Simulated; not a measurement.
# Al3GaN4: tests of the settings

Aim, for Al3GaN4: sweep the SCF method.

Method: DFT PBE, scalar-relativistic, plane waves, PAW.

2 further runs of the same task are left out: 1 that didn't finish, 1 set aside as unsound or not needed.

**1. The structure to begin with**

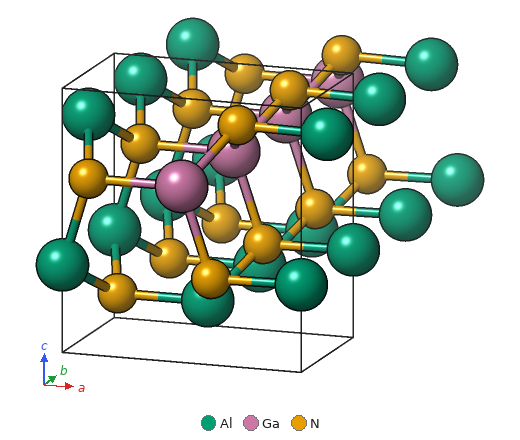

Start, viewed slightly off an axis; aluminium teal, gallium pink, nitrogen amber. 1×3×1 cells are drawn. Atoms on the faces are drawn again on the opposite ones.

Coordinates:

```cif
data_structure
_symmetry_space_group_name_H-M 'Pm'
_symmetry_Int_Tables_number 6
_cell_length_a 5.0377
_cell_length_b 3.1254
_cell_length_c 5.4112
_cell_angle_alpha 90.000
_cell_angle_beta 90.036
_cell_angle_gamma 90.000
_cell_volume 85.20
loop_
_atom_site_label
_atom_site_type_symbol
_atom_site_symmetry_multiplicity
_atom_site_Wyckoff_symbol
_atom_site_fract_x
_atom_site_fract_y
_atom_site_fract_z
_atom_site_occupancy
Al1 Al 1 b 0.50010 0.50000 0.16728 1
Al2 Al 1 b 0.00076 0.50000 0.83496 1
Al3 Al 1 a 0.00089 0.00000 0.33158 1
Ga1 Ga 1 a 0.49971 0.00000 0.66616 1
N1 N 1 a 0.11014 0.00000 0.66630 1
N2 N 1 b 0.12259 0.50000 0.16717 1
N3 N 1 b 0.62590 0.50000 0.84128 1
N4 N 1 a 0.62351 0.00000 0.32526 1
```

The structure comes from the Materials Project (structure only); it is used as listed.

**2. The base input**

File input.yaml:

```yaml
crystal:
  lattice:
    - [5.0376935905, 0.0, 0.0]
    - [0.0, 3.12543778, 0.0]
    - [-0.0033559659, 0.0, 5.4111720837]
  atoms:
    - { symbol: Al, position: [0.50009873, 0.5, 0.16728039] }
    - { symbol: Al, position: [0.00076357, 0.5, 0.83496431] }
    - { symbol: Al, position: [0.00088655, 0.0, 0.3315828] }
    - { symbol: Ga, position: [0.49971489, 0.0, 0.66616374] }
    - { symbol: "N", position: [0.11013543, 0.0, 0.66629554] }
    - { symbol: "N", position: [0.12258652, 0.5, 0.16717386] }
    - { symbol: "N", position: [0.62590355, 0.5, 0.84127752] }
    - { symbol: "N", position: [0.62350976, 0.0, 0.32526284] }
basis:
  ecutwfc: 420
kpoints:
  mp_grid: { grid: [6, 8, 4] }
hamiltonian:
  xc: pbe
scf:
  occupations: { method: gaussian, width: 0.02 }
output:
  forces: true
  stress: true
  eigenvalues: true
  populations: true
```

Its results, from an earlier run: -867.5758 eV/atom at zero smearing, pressure 5.01 GPa, largest force 0.029 eV/Å, gap on the mesh 3.58 eV, in 7 SCF cycles and 14 s.

**3. SCF method: broyden**

Changes to input.yaml since step 2:

```diff
@@ -22,2 +22,6 @@
   occupations: { method: gaussian, width: 0.02 }
+  mixing: { algorithm: broyden }
+  max_iter: 120
+  lower_state_search: "off"
+  initial_density: { chi_scale: 0, normalization: atom }
 output:
@@ -26,2 +30 @@
   eigenvalues: true
-  populations: true
```

Launch:

```
$ dft run input.yaml --threads 2 --pin off --max-ram 5120MiB --backend cpu --events-out ev --progress --plain --runs-dir out
```

Output, cut to the lines that bear on the results:

```text
Warning: RAYON_NUM_THREADS=2 ignored (pool sized by the plan → 2); use --threads N
[...]
Pseudopotentials: kind: paw
Pseudopotential: Al, paw, valence charge 3, recommended cutoff 420 eV (normal), Al.paw
Pseudopotential: Ga, paw, valence charge 13, recommended cutoff 420 eV (normal), Ga.paw
Pseudopotential: N, paw, valence charge 5, recommended cutoff 420 eV (normal), N.paw
Functional definition: PBE
[...]
Crystal: 8 atoms, lattice volume = 85.199 Å³
Basis set: ecut = 420 eV, 1681 PW (Γ), exchange–correlation on 72×48×80 points (8 copies of the dense FFT grid, shifted against one another)
Bands: 29, of which v1, the nominal top of the filled ones, is band 21 counted from 1 (20 counted from 0)
Symmetry: 2 space group operations
Space group: Pm (ITA 6), of the structure as read, at distance tolerance 4.4e-5 Å
k-points: 70 of 192 (time reversal used)
[...]
SCF iter   1: F=—  HF=-6949.813069 eV  |F-HF|=—  |Δ(HF+E_count)|=         —  Δρ=1.74e-1  dr2=3.09e1  ethr=3.10e-3  ⟨swp⟩=6.4  Hψ=9508  notcnv=0
[...]
SCF iter  10: F=-6940.606401 eV  HF=-6940.606401 eV  |F-HF|=9.68e-9  |Δ(HF+E_count)|=   7.10e-8  Δρ=7.74e-6  dr2=2.73e-8  ethr=2.38e-10  ⟨swp⟩=10.6  Hψ=9225  notcnv=0
[...]
SCF converged after 10 iterations
Stability not checked: this state was not tested for a lower state beside it, because the mixer in use, unlike msr1, does not test its closes by its own steps (another_mixer; see scf.mixing.algorithm and scf.lower_state_search)
Free energy (F): -6940.606401 eV
[...]
E sigma→0 (E₀):  -6940.606401 eV
Fermi energy:    9.609088 eV
[...]
--- Forces (eV/Å), atoms counted from 1 ---
  atom   1  Al    -0.00190915     0.00000000     0.01100922
  atom   2  Al     0.02331959     0.00000000     0.01796344
  atom   3  Al     0.01852331     0.00000000    -0.01853111
  atom   4  Ga    -0.02186243     0.00000000    -0.00510394
  atom   5  N     -0.00883501     0.00000000    -0.00534775
  atom   6  N      0.00559644     0.00000000     0.00439363
  atom   7  N     -0.01354738    -0.00000000    -0.00644257
  atom   8  N     -0.00125809    -0.00000000     0.00206140
[...]
--- Stress (GPa, compression-positive) ---
        5.016755       0.000000      -0.015063
        0.000000       5.014998       0.000000
       -0.015089       0.000000       5.000177
  P = ⅓ Tr σ = 5.0106 GPa (50.106 kbar)
--- Band table (eV; the first three rows and the last of 70) ---
  k-point 0: bands = ["-7.5406", "-6.1934", "-6.1476", "-5.2223", "-5.0701", "-4.9835", "-4.9028", "-4.2583", "-3.9349", "1.5385", "2.1913", "3.4621", "4.3019", "5.6166", "5.9507", "6.9029", "6.9440", "7.0927", "7.7328", "7.8175", "7.8210", "11.3971", "13.4006", "13.8317", "13.9099", [...]
[...]
```

Run time: 8.5 s. Hardware: 2 threads of Intel Xeon at 2.70GHz, shared host; peak memory 0.42 GiB.

Result: -867.5758 eV/atom at zero smearing, pressure 5.01 GPa, largest force 0.029 eV/Å and a gap of 3.58 eV on the mesh.

**4. SCF method: msr1**

Changes to input.yaml since step 3:

```diff
@@ -22,3 +22,3 @@
   occupations: { method: gaussian, width: 0.02 }
-  mixing: { algorithm: broyden }
+  mixing: { algorithm: msr1 }
   max_iter: 120
```

Launch:

```
$ dft run input.yaml --threads 2 --pin off --max-ram 5120MiB --backend cpu --events-out ev --progress --plain --runs-dir out
```

Output, cut to the lines that bear on the results:

```text
Warning: RAYON_NUM_THREADS=2 ignored (pool sized by the plan → 2); use --threads N
[...]
[... 5 set-up lines as earlier in the session ...]
[...]
Crystal: 8 atoms, lattice volume = 85.199 Å³
Basis set: ecut = 420 eV, 1681 PW (Γ), exchange–correlation on 72×48×80 points (8 copies of the dense FFT grid, shifted against one another)
Bands: 29, of which v1, the nominal top of the filled ones, is band 21 counted from 1 (20 counted from 0)
[... 2 set-up lines as earlier in the session ...]
k-points: 70 of 192 (time reversal used)
[...]
SCF converged after 10 iterations
Free energy (F): -6940.606401 eV
[...]
E sigma→0 (E₀):  -6940.606401 eV
Fermi energy:    9.609107 eV
[...]
--- Forces (eV/Å), atoms counted from 1 ---
  atom   1  Al    -0.00178425     0.00000000     0.01104543
  atom   2  Al     0.02331260     0.00000000     0.01782621
  atom   3  Al     0.01843995     0.00000000    -0.01839580
  atom   4  Ga    -0.02189038     0.00000000    -0.00512379
  atom   5  N     -0.00888037     0.00000000    -0.00544679
  atom   6  N      0.00563914     0.00000000     0.00448939
  atom   7  N     -0.01352213    -0.00000000    -0.00640731
  atom   8  N     -0.00126460    -0.00000000     0.00204982
[...]
--- Stress (GPa, compression-positive) ---
        5.016720       0.000000      -0.015083
        0.000000       5.014913       0.000000
       -0.015109       0.000000       5.000115
  P = ⅓ Tr σ = 5.0106 GPa (50.106 kbar)
--- Band table (eV; the first three rows and the last of 70) ---
[... band rows left out ...]
[...]
```

Wall time 9.2 s (2 threads of Intel Xeon at 2.70GHz, shared host); peak memory 0.42 GiB.

This run gives -867.5758 eV/atom at zero smearing, pressure 5.01 GPa, largest force 0.029 eV/Å and a gap of 3.58 eV on the mesh.

**5. SCF method set to direct-min**

Changes to input.yaml since step 4:

```diff
@@ -22,6 +22,3 @@
   occupations: { method: gaussian, width: 0.02 }
-  mixing: { algorithm: msr1 }
-  max_iter: 120
-  lower_state_search: "off"
-  initial_density: { chi_scale: 0, normalization: atom }
+  algorithm: direct_min
 output:
```

Launch:

```
$ dft run input.yaml --threads 2 --pin off --max-ram 5120MiB --backend cpu --events-out ev --progress --plain --runs-dir out
```

Output, cut to the lines that bear on the results:

```text
Warning: RAYON_NUM_THREADS=2 ignored (pool sized by the plan → 2); use --threads N
[...]
[... 5 set-up lines as earlier in the session ...]
[...]
Crystal: 8 atoms, lattice volume = 85.199 Å³
Basis set: ecut = 420 eV, 1681 PW (Γ), exchange–correlation on 72×48×80 points (8 copies of the dense FFT grid, shifted against one another)
Bands: 29, of which v1, the nominal top of the filled ones, is band 21 counted from 1 (20 counted from 0)
[... 2 set-up lines as earlier in the session ...]
k-points: 70 of 192 (time reversal used)
[...]
Free energy (F): -6940.606401 eV
[...]
E sigma→0 (E₀):  -6940.606401 eV
Fermi energy:    9.609125 eV
[...]
--- Forces (eV/Å), atoms counted from 1 ---
  atom   1  Al    -0.00190264     0.00000000     0.01095607
  atom   2  Al     0.02325944     0.00000000     0.01791352
  atom   3  Al     0.01854131     0.00000000    -0.01848827
  atom   4  Ga    -0.02178822     0.00000000    -0.00496600
  atom   5  N     -0.00892853     0.00000000    -0.00543424
  atom   6  N      0.00565428     0.00000000     0.00450769
  atom   7  N     -0.01349766    -0.00000000    -0.00633212
  atom   8  N     -0.00124884    -0.00000000     0.00196766
[...]
--- Stress (GPa, compression-positive) ---
        5.016937       0.000000      -0.015020
        0.000000       5.015146       0.000000
       -0.015046       0.000000       5.000252
  P = ⅓ Tr σ = 5.0108 GPa (50.108 kbar)
--- Band table (eV; the first three rows and the last of 70) ---
[... band rows left out ...]
[...]
```

Run time: 18 s. Hardware: 2 threads of Intel Xeon at 2.70GHz, shared host; peak memory 0.59 GiB.

This run gives -867.5758 eV/atom at zero smearing, pressure 5.01 GPa, largest force 0.029 eV/Å and a gap of 3.58 eV on the mesh.

**6. SCF method set to davidson**

Changes to input.yaml since step 5:

```diff
@@ -22,3 +22,3 @@
   occupations: { method: gaussian, width: 0.02 }
-  algorithm: direct_min
+  eigensolver: { kind: davidson }
 output:
```

Launch:

```
$ dft run input.yaml --threads 2 --pin off --max-ram 5120MiB --backend cpu --events-out ev --progress --plain --runs-dir out
```

Output, cut to the lines that bear on the results:

```text
Warning: RAYON_NUM_THREADS=2 ignored (pool sized by the plan → 2); use --threads N
[...]
[... 5 set-up lines as earlier in the session ...]
[...]
Crystal: 8 atoms, lattice volume = 85.199 Å³
Basis set: ecut = 420 eV, 1681 PW (Γ), exchange–correlation on 72×48×80 points (8 copies of the dense FFT grid, shifted against one another)
Bands: 29, of which v1, the nominal top of the filled ones, is band 21 counted from 1 (20 counted from 0)
[... 2 set-up lines as earlier in the session ...]
k-points: 70 of 192 (time reversal used)
[...]
SCF converged after 7 iterations
Free energy (F): -6940.606401 eV
[...]
E sigma→0 (E₀):  -6940.606401 eV
Fermi energy:    9.609103 eV
[...]
--- Forces (eV/Å), atoms counted from 1 ---
  atom   1  Al    -0.00194643     0.00000000     0.01100898
  atom   2  Al     0.02332247     0.00000000     0.01793929
  atom   3  Al     0.01853022     0.00000000    -0.01850802
  atom   4  Ga    -0.02188679     0.00000000    -0.00507457
  atom   5  N     -0.00889385     0.00000000    -0.00545273
  atom   6  N      0.00566671     0.00000000     0.00449035
  atom   7  N     -0.01350673    -0.00000000    -0.00635354
  atom   8  N     -0.00126894    -0.00000000     0.00198688
[...]
--- Stress (GPa, compression-positive) ---
        5.016357       0.000000      -0.015082
        0.000000       5.014691       0.000000
       -0.015108       0.000000       4.999850
  P = ⅓ Tr σ = 5.0103 GPa (50.103 kbar)
--- Band table (eV; the first three rows and the last of 70) ---
[... band rows left out ...]
[...]
```

Wall time 12 s (2 threads of Intel Xeon at 2.70GHz, shared host); peak memory 0.4 GiB.

This run gives -867.5758 eV/atom at zero smearing, pressure 5.01 GPa, largest force 0.029 eV/Å and a gap of 3.58 eV on the mesh.

**7. What the SCF method changes**

Broyden and MSR1 are mixers and start from plain atomic densities here; direct minimisation and the Davidson eigensolver start from the program's default start, so the two pairs are not like for like.

```tsv
SCF method	converged	SCF cycles	energy above the lowest (meV/atom)	CPU time
broyden	yes	10	0.00	16 s
msr1	yes	10	0.00	18 s
direct-min	yes	6	0.00	35 s
davidson	yes	7	0.00	23 s
```

Times: CPU seconds on a shared machine, a rough guide.

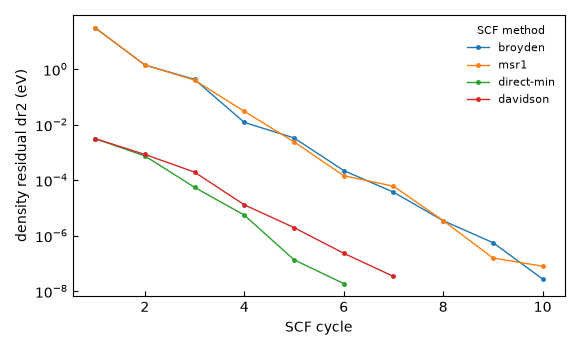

Density residual by cycle (the first 60 at most).

**8. Summary of results**

```
                 quantity              value
fewest cycles, SCF method  6 with direct-min
```

In words: Cycles by SCF method: 6 for direct-min, up to 10 for broyden and msr1. Cycles differ in cost: the least time, 16 s, goes to broyden, and the two pairs had different starts. All converged runs end on the same energy: here the setting changes the path, not the answer.
